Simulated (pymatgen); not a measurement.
# Two forms of K₃SO₄F told apart by their powder lines

K₃SO₄F is shown here in two structures: tetragonal I4/mcm with a = 7.390 Å and c = 11.064 Å, and cubic P4̄3m with a = 5.467 Å; both cells were computed by DFT. Both are simulations from the crystal structure: Cu Kα radiation (1.5418 Å), from 10° to 50°, kinematic theory, the atoms at rest. Lines under 0.5 % of the strongest are left out.

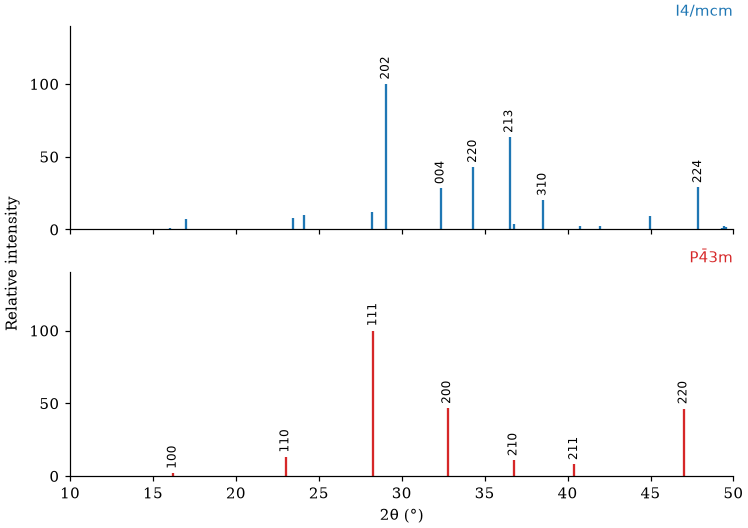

A line at 29.06° (100 %) points to I4/mcm: P4̄3m has none within 0.6° of it. A line at 47.01° (46 %) points to P4̄3m: I4/mcm has none within 0.6° of it. The I4/mcm form takes 16.8 Å³ an atom, the P4̄3m form 18.2 Å³. The simulation doesn't tell which of the two is stable.

Run times and hardware (pymatgen, X-ray powder pattern, K3SO4F): 2 runs, 1.5 s each, on 1 thread of Arm Neoverse V1, shared host.
